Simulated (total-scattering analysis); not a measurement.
# Glassy 80SiO₂–20Li₂O (mol %): structure factor

Glassy 80SiO₂–20Li₂O (mol %) at 300 K, in a periodic box of 600 atoms; classical molecular dynamics, Morse and Coulomb pair potential with partial charges (Pedone, Malavasi, Menziani, Cormack and Segre, J. Phys. Chem. B 110, 11780 (2006)). The density is 2.74 g/cm³, the mean pressure 4.9 GPa. All curves are averages over 8.0 ps. How it was made: 600 atoms placed at random at 2.2 g/cm³, melted at 3500 K for 8 ps, cooled at 200 K/ps. So fast a quench leaves no time for crystals.

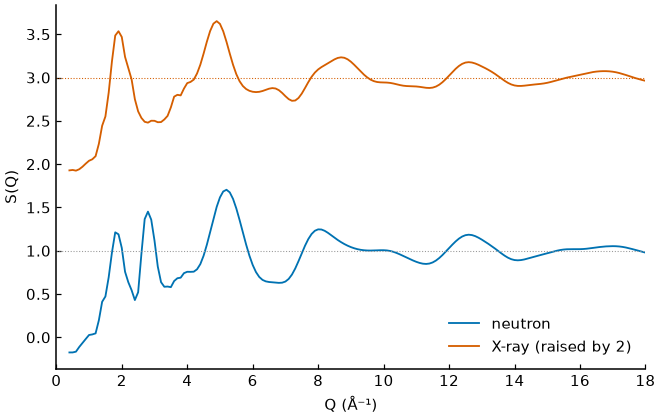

The X-ray curve is highest at Q = 4.90 Å⁻¹ (S ≈ 1.7), the neutron curve at 5.19 Å⁻¹ (S ≈ 1.7). The two differ because they weigh the pairs of atoms differently: Li–O counts for 5 % with X-rays (at Q = 0, by the numbers of electrons) and −10 % with neutrons, O–O for 29 % and 65 %. Li scatters neutrons with a negative length, so its pairs with other elements enter the neutron curve upside down. The first clear peak of the X-ray curve, at 1.87 Å⁻¹, stands for a repeat length of 2π/Q = 3.36 Å. S(Q) may fall below zero in this (Faber–Ziman) form, because a smooth part from the difference between the atoms, ⟨f²⟩ − ⟨f⟩², is taken off first.

```
 pair  share for X-rays at Q = 0 (%)  share for neutrons (%)
  O–O                           28.9                    65.0
 Si–O                           44.8                    41.2
Si–Si                           17.4                     6.5
 Li–O                            4.9                    −9.9
Li–Si                            3.8                    −3.1
Li–Li                            0.2                     0.4
```

Values given without a source come from calculations.

Cost of the run (LAMMPS, dynamics of 19614 steps in all, Li82Si159O359, 600 atoms): 50 s of wall time on 1 thread of Arm Neoverse V2, shared host.
